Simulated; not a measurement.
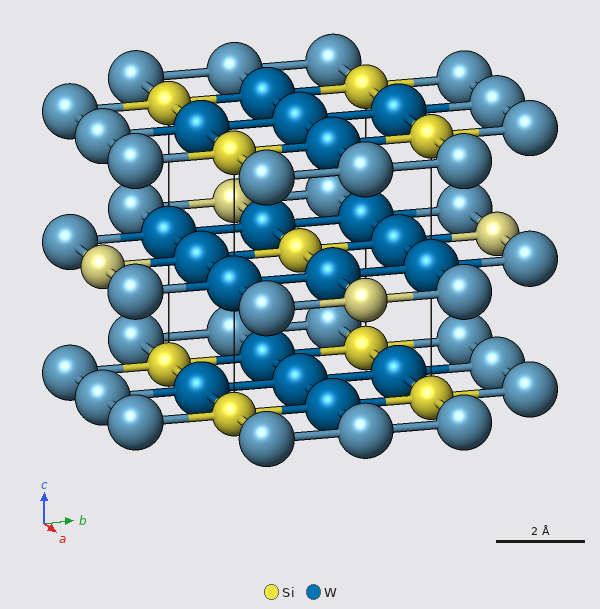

Figure 1. The input geometry (ball-and-stick view of the cell 2 times as large as that of the calculation, set on its symmetry axes, seen slightly off an axis; neighbours outside the cell are drawn fainter). Near neighbours in the crystal (not all of them lie inside the picture): Si has 4 W at 2.37 Å; W has 4 W at 2.37 Å; W has 2 Si at 2.37 Å and 2 W at 2.37 Å.

Run report: W$_{3}$Si (charge −6), single-point calculation

The run: single-point calculation of W$_{3}$Si (I4/mmm, 4 atoms in the cell, total charge −6). Method and program: DFT, r2SCAN, plane waves, PAW, no spin polarisation.

The structure derives from a Materials Project entry. Some settings of this run were made unusual or wrong on purpose.

Input:
```yaml
crystal:
  lattice:
    - [-2.3723382712, 2.3723382712, 3.0840397526]
    - [2.3723382712, -2.3723382712, 3.0840397526]
    - [2.3723382712, 2.3723382712, -3.0840397526]
  atoms:
    - { symbol: Si, position: [0.0, 0.0, 0.0] }
    - { symbol: W, position: [0.5, 0.5, 0.0] }
    - { symbol: W, position: [0.5, 0.0, 0.5] }
    - { symbol: W, position: [0.0, 0.5, 0.5] }
basis:
  ecutwfc: 500
kpoints:
  mp_grid: { grid: [14, 14, 14] }
hamiltonian:
  xc: r2scan
scf:
  occupations: { method: gaussian, width: 0.15 }
  max_iter: 60
output:
  forces: true
  eigenvalues: true
  stress: true
total_charge: -6
```

Run on 1 thread of AMD EPYC (Zen 5), 32 GiB of memory available, shared host.

Launch command:
```bash
dft run input.yaml --threads 1 --pin off --max-ram 2560MiB --backend cpu --events-out ev --progress --plain --runs-dir out
```

Output:
```
Engine: dft, x86_64-unknown-linux-gnu
Pseudopotentials: kind: paw
Pseudopotential: Si, paw, valence charge 4, recommended cutoff 500 eV (meta_gga), Si.paw
Pseudopotential: W, paw, valence charge 14, recommended cutoff 500 eV (meta_gga), W.paw
Functional definition: r2SCAN
  parameter k0 = 0.174
  parameter k1 = 0.065
  parameter a1 = 4.9479
  exchange = r2scan_x(k0 = k0, k1 = k1, a1 = a1)
  correlation = r2scan_c
Crystal: 4 atoms, lattice volume = 69.428 Å³
Basis set: ecut = 500 eV, 1779 PW (Γ), exchange–correlation on 144×144×144 points (64 copies of the dense FFT grid, shifted against one another)
Bands: 32, of which v1, the nominal top of the filled ones, is band 26 counted from 1 (25 counted from 0)
Symmetry: 16 space group operations
Space group: I4/mmm (ITA 139), of the structure as read, at distance tolerance 4.1e-5 Å
k-points: 244 of 2744
Non-local potential: Si, projectors of the file, l = 0: 2, l = 1: 2, l = 2: 2
Non-local potential: W, projectors of the file, l = 0: 3, l = 1: 2, l = 2: 2, l = 3: 1
PAW form: soft (Blöchl's): semilocal exchange-correlation on the pseudo side does not see the compensation charge
PAW frozen core: Si, regenerated for the run's functional (the file was generated under x = pbe(κ = 0.804, μ = 0.2195149727645171), c = pbe(β = 0.06672455060314922))
PAW frozen core: W, regenerated for the run's functional (the file was generated under x = pbe(κ = 0.804, μ = 0.2195149727645171), c = pbe(β = 0.06672455060314922))
PAW one-centre angular grid: Si, 302 points (default); XC on 160 Gauss nodes
PAW one-centre angular grid: W, 590 points (default); XC on 160 Gauss nodes
Initial density: superposition of atomic densities (neutral atoms scaled as one to the charged cell's electrons: chi_scale 0, normalization atom), corrected by the library's trained network
Initial wavefunctions: pseudopotential atomic-orbital guess
Functional: x = r2scan, c = r2scan; τ floored in thin density (d = 2e-4 eV/Å³)
SCF iter   1: F=—  HF=-31743.700997 eV  |F-HF|=—  |Δ(HF+E_count)|=         —  Δρ=2.67e-1  dr2=9.08e1  dr2_τ=1.67e0  ethr=1.77e-3  ⟨swp⟩=6.4  Hψ=36816  notcnv=0
preconditioner: auto → Kerker (q_TF=auto, 2.600 Å⁻¹)  [metal: Δε(μ)=0.004 eV  Ē_g=8.250 eV  σ=0.150 eV  W_gap=0.02  n_scr=14 (ndim 8)  ℏωp=23.6 eV  f_vac=0.000  D(μ)=2.57/eV (n_scr^D=14)]
SCF iter   2: F=—  HF=-31720.226520 eV  |F-HF|=—  |Δ(HF+E_count)|=    2.35e1  Δρ=1.20e-1  dr2=1.81e1  dr2_τ=7.51e-1  ethr=1.77e-3  ⟨swp⟩=4.0  Hψ=22507  notcnv=0  defer=217
SCF iter   3: F=—  HF=-31716.597962 eV  |F-HF|=—  |Δ(HF+E_count)|=    3.63e0  Δρ=1.63e-2  dr2=2.21e-1  dr2_τ=1.72e-2  ethr=1.77e-3  ⟨swp⟩=4.6  Hψ=22876  notcnv=0  defer=188
SCF iter   4: F=—  HF=-31716.629865 eV  |F-HF|=—  |Δ(HF+E_count)|=   3.19e-2  Δρ=4.87e-3  dr2=2.86e-2  dr2_τ=8.04e-3  ethr=4.24e-4  ⟨swp⟩=2.8  Hψ=15686  notcnv=0  defer=176
SCF iter   5: F=—  HF=-31716.635343 eV  |F-HF|=—  |Δ(HF+E_count)|=   5.48e-3  Δρ=3.16e-3  dr2=1.23e-2  dr2_τ=2.32e-3  ethr=5.50e-5  ⟨swp⟩=2.0  Hψ=10974  notcnv=0  defer=176
SCF iter   6: F=—  HF=-31716.635420 eV  |F-HF|=—  |Δ(HF+E_count)|=   7.76e-5  Δρ=1.16e-3  dr2=1.41e-3  dr2_τ=1.37e-4  ethr=2.37e-5  ⟨swp⟩=2.0  Hψ=10257  notcnv=0  defer=176
SCF iter   7: F=—  HF=-31716.635937 eV  |F-HF|=—  |Δ(HF+E_count)|=   5.17e-4  Δρ=2.58e-4  dr2=4.29e-5  dr2_τ=1.98e-6  ethr=2.72e-6  ⟨swp⟩=2.0  Hψ=11067  notcnv=0  defer=176
SCF iter   8: F=—  HF=-31716.636022 eV  |F-HF|=—  |Δ(HF+E_count)|=   8.43e-5  Δρ=6.32e-5  dr2=2.29e-6  dr2_τ=1.10e-7  ethr=8.25e-8  ⟨swp⟩=2.0  Hψ=11337  notcnv=0  defer=180
SCF iter   9: F=—  HF=-31716.636028 eV  |F-HF|=—  |Δ(HF+E_count)|=   6.32e-6  Δρ=1.30e-5  dr2=1.15e-7  dr2_τ=9.22e-9  ethr=4.40e-9  ⟨swp⟩=2.0  Hψ=12508  notcnv=0  defer=181
SCF iter  10: F=-31716.636028 eV  HF=-31716.636028 eV  |F-HF|=4.04e-9  |Δ(HF+E_count)|=   1.70e-7  Δρ=2.52e-6  dr2=2.91e-9  dr2_τ=2.56e-10  ethr=1.92e-10  ⟨swp⟩=10.4  Hψ=39504  notcnv=0
the search or the solves at the SCF's close seem to have found levels that the self-consistency loop had missed (the run counts 1). By its estimate they hold under 1e-12 electrons; where the run keeps them, the occupations were computed again with them
SCF 1 converged in 10 iterations: F = -31716.636028 eV  dr2 = 2.91e-9
  greatest PAW one-centre occupation: 0.999 electrons in one spin orbital (limit 2), on the W atom at site 1 (counted from 0), in its partial waves of l = 0
```

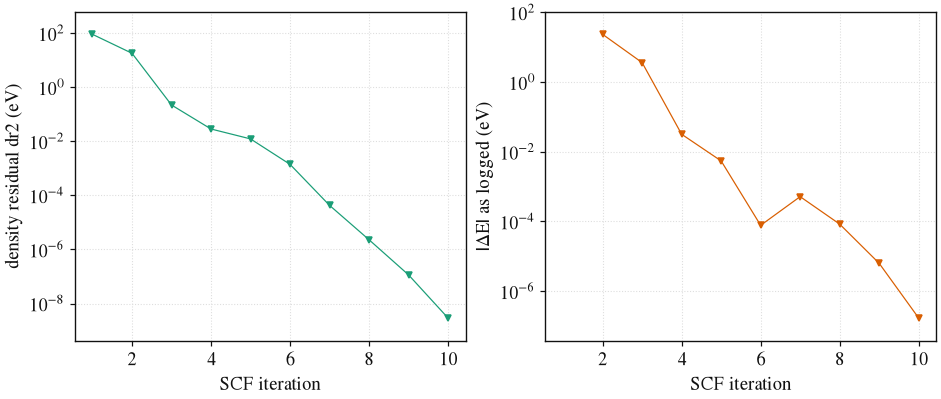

Figure 2. Convergence of the self-consistent field: density residual dr2 and size of the energy change against the SCF iteration. The residual falls at every step.

```
SCF converged after 10 iterations
Free energy (F): -31716.636028 eV
Harris-Foulkes:  -31716.636028 eV  (|F-HF|=4.04e-9)
Internal energy: -31716.599942 eV  (E = F + TS)
E sigma→0 (E₀):  -31716.617985 eV
Entropy (-TS):   -0.036086 eV (-9.021 meV/atom)
Fermi energy:    18.405487 eV
--- Per-component energies (eV) ---
  E_band       = -339.312810
  E_kinetic    = 1554.872296
  E_local      = -2869.819702  (includes V_loc(G=0)·N_el)
  E_nonlocal   = 68.473761
  E_hartree    = 1110.849292
  E_xc         = -873.695316
  E_vxc        = -940.683114  (∫ρ·V_xc dr)
  E_paw        = -26319.569098  (= ΣΔE_a)
  E_vpaw       = -424.990542  (= ΣTr[D̂ρ^β])
  E_aug_tail   = -0.000143  (compensation charges beyond the density's cutoff)
  E_vtau       = 51.134663  (kinetic-family band-sum trace: ∫τ·v_τ [+ j·A + Jᵃ·Aᵃ] dr)
  E_ewald      = -4385.870755
  E_core_change = -1.840279  (= ΣΔE_core)
  E_smearing   = -0.036086  (= −TS)
  E_closure    = 0.000000  (closes the sum)
  E_deformation_potential = -147.773943  (in the stress; not in F)
  Σ components = -31716.636028   (vs F -31716.636028, Δ=0.00e0)
--- Forces (eV/Å), atoms counted from 1 ---
  atom   1  Si    -0.00000000     0.00000000    -0.00000000
  atom   2  W      0.00000000     0.00000000    -0.00000000
  atom   3  W      0.00000000     0.00000000     0.00000000
  atom   4  W      0.00000000     0.00000000    -0.00000000
  max |Σ_I F_I| component: 3.75e-29 eV/Å
--- Stress (GPa, compression-positive) ---
      -10.494965      -0.000000       0.000000
       -0.000000     -10.494965       0.000000
       -0.000000       0.000000     -61.231179
  P = ⅓ Tr σ = -27.4070 GPa (-274.070 kbar)
--- Band table (eV; the first three rows and the last of 244) ---
  k-point 0: bands = ["-57.5026", "-57.2171", "-56.9830", "-23.0187", "-23.0187", "-21.2683", "-21.2640", "-21.2640", "-21.1574", "-20.6497", "-19.7521", "-19.7521", "4.6773", "10.4997", "11.3757", "11.4287", "11.4287", "12.1248", "12.7902", "15.1399", "15.6450", "15.6450", "17.6286", "17.8731", "17.8731", "18.1986", "19.7398", "20.7939", "22.5988", "22.6182", "22.6182", "23.1014"]
  k-point 1: bands = ["-57.4962", "-57.2174", "-56.9896", "-22.9840", "-22.9817", "-21.2713", "-21.2620", "-21.2602", "-21.1586", "-20.6563", "-19.8014", "-19.7982", "4.7724", "10.5571", "11.4105", "11.4492", "11.5017", "12.2412", "12.8573", "15.0012", "15.1584", "15.5592", "17.9110", "17.9745", "18.1401", "18.2122", "19.7681", "20.5609", "21.9586", "22.1040", "22.6738", "23.0624"]
  k-point 2: bands = ["-57.4771", "-57.2183", "-57.0089", "-22.8810", "-22.8721", "-21.2916", "-21.2496", "-21.2434", "-21.1616", "-20.6754", "-19.9452", "-19.9331", "5.0513", "10.6851", "11.3600", "11.6765", "11.7173", "12.5833", "13.0598", "13.9447", "15.2199", "15.3638", "17.9313", "18.0179", "18.2667", "18.6796", "19.9924", "20.3016", "20.9300", "21.1562", "22.7291", "22.9393"]
  k-point 243: bands = ["-57.4935", "-57.2329", "-56.9761", "-23.0334", "-23.0334", "-21.4756", "-21.2569", "-21.2569", "-20.8189", "-20.7973", "-19.7522", "-19.7522", "5.9961", "11.1875", "11.2126", "11.6176", "12.0133", "13.7172", "13.7172", "13.8601", "13.8601", "13.8820", "16.3584", "16.5542", "16.5542", "17.5047", "19.5158", "21.7966", "22.2698", "22.2698", "22.5103", "22.8278"]
```

Outcome:

```json
{"quantity": "outcome", "value": "converged"}
{"quantity": "space group (tolerance 0.01 Å)", "value": "I4/mmm (139)"}
{"quantity": "electrons treated", "value": "52"}
{"quantity": "free energy", "value": "−31716.6360 eV"}
{"quantity": "Fermi energy", "value": "18.405 eV"}
{"quantity": "gap on the k-point mesh", "value": "none (metallic)"}
{"quantity": "pressure", "value": "−27.41 GPa"}
{"quantity": "largest force (length of the vector)", "value": "under 0.001 eV/Å"}
{"quantity": "wall time", "value": "35 s"}
{"quantity": "peak memory", "value": "0.95 GiB"}
```

Diagnosis:

A setting was made wrong on purpose: a charge that the system can't hold (`total_charge`). The cell cannot bind or give up so many electrons; the background charge dominates. The run converged all the same; its numbers are those of the faulty input and shouldn't be used.
